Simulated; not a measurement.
# C₃H₈Si: single-point calculation

System: C₃H₈Si, SMILES C#C.C[SiH3].
Method: RKS PBE-D4/def2-SVP.

The geometry is a complex of two molecules. The geometry comes from this level: PBE0-D4/def2-TZVP.

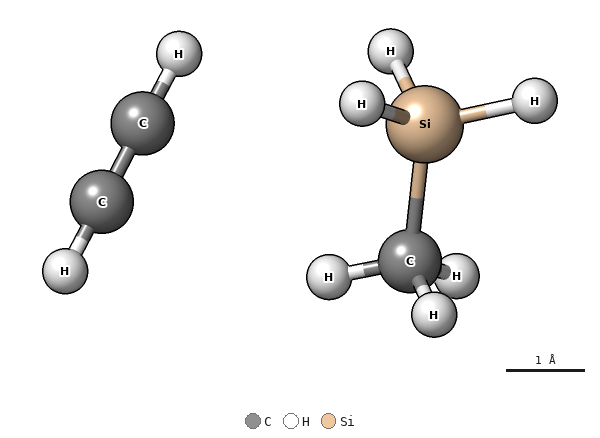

Figure 1. The structure (ball-and-stick view, seen on its broad side). Bond lengths as drawn: C–C 1.20 Å, C–H 1.06 to 1.09 Å, C–Si 1.87 Å and H–Si 1.49 Å.

The input:
```yaml
crystal:
  periodic: [false, false, false]
  atoms:
    - {symbol: C, position_ang: [0.839451, 0.585929, -2.237990]}
    - {symbol: C, position_ang: [-0.224615, 0.506377, -2.781220]}
    - {symbol: H, position_ang: [1.784368, 0.654956, -1.751168]}
    - {symbol: H, position_ang: [-1.170085, 0.440126, -3.266817]}
    - {symbol: C, position_ang: [-0.800054, -0.963686, 0.962420]}
    - {symbol: Si, position_ang: [0.417113, 0.342007, 1.514393]}
    - {symbol: H, position_ang: [-0.877607, -0.969817, -0.126616]}
    - {symbol: H, position_ang: [-1.791247, -0.769442, 1.378336]}
    - {symbol: H, position_ang: [-0.481827, -1.955501, 1.291122]}
    - {symbol: H, position_ang: [1.766545, 0.084149, 0.937378]}
    - {symbol: H, position_ang: [0.553894, 0.346992, 2.997034]}
    - {symbol: H, position_ang: [-0.015838, 1.698012, 1.083125]}
basis:
  gaussian: {orbitals: def2-SVP}
hamiltonian: {xc: pbe, dispersion: d4}
```

Run on 4 threads of Intel Xeon @ 2.50GHz, 31 GiB of memory available, shared host.

Launched with:
```bash
dft run in.yaml --threads 4 --pin off --events-out ev --progress --plain --max-ram 9574MiB
```

The program's output:
```
Functional definition: PBE
  name "PBE"
  cite "Perdew, Burke & Ernzerhof, Phys. Rev. Lett. 77, 3865 (1996) doi:10.1103/PhysRevLett.77.3865"
  parent pbe
  parameter kappa = 0.804
  parameter beta = 0.06672455060314922
  exchange = pbe_x(kappa = kappa, mu = beta*pi^2/3)
  correlation = pbe_c(beta = beta)
1134 factors; their error is unknown
mean field evaluation 1: about -11092.0214 eV, gradient 6.4e1 eV
mean field evaluation 2: about -11082.3372 eV, gradient 8.4e1 eV
mean field evaluation 4: about -11102.8065 eV, gradient 4.0e0 eV
mean field evaluation 8: about -11102.8464 eV, gradient 2.2e-1 eV
mean field evaluation 16: about -11102.7928 eV, gradient 5.4e-5 eV
mean field -11102.79278334 eV, -408.0201090446 hartree, gradient 5.4e-5 eV, S^2 0.000000; 0 other end points of the search recorded, 0 dependent functions left out
reference -11102.79282204 eV, -408.0201104668 hartree; 20, 20 occupied and 80, 80 virtual orbitals, 1134 factors
Total energy: -11102.97399267 eV, -408.0267683646 hartree
```

Key numbers:

- outcome: converged
- total energy: −11102.9740 eV
- mean-field energy: −11102.7928 eV
- dispersion energy: −0.1812 eV
- SCF solution under orbital rotations: stable
- wall time: 1.1 s (CPU time 3.9 s)
- peak memory: 0.69 GiB
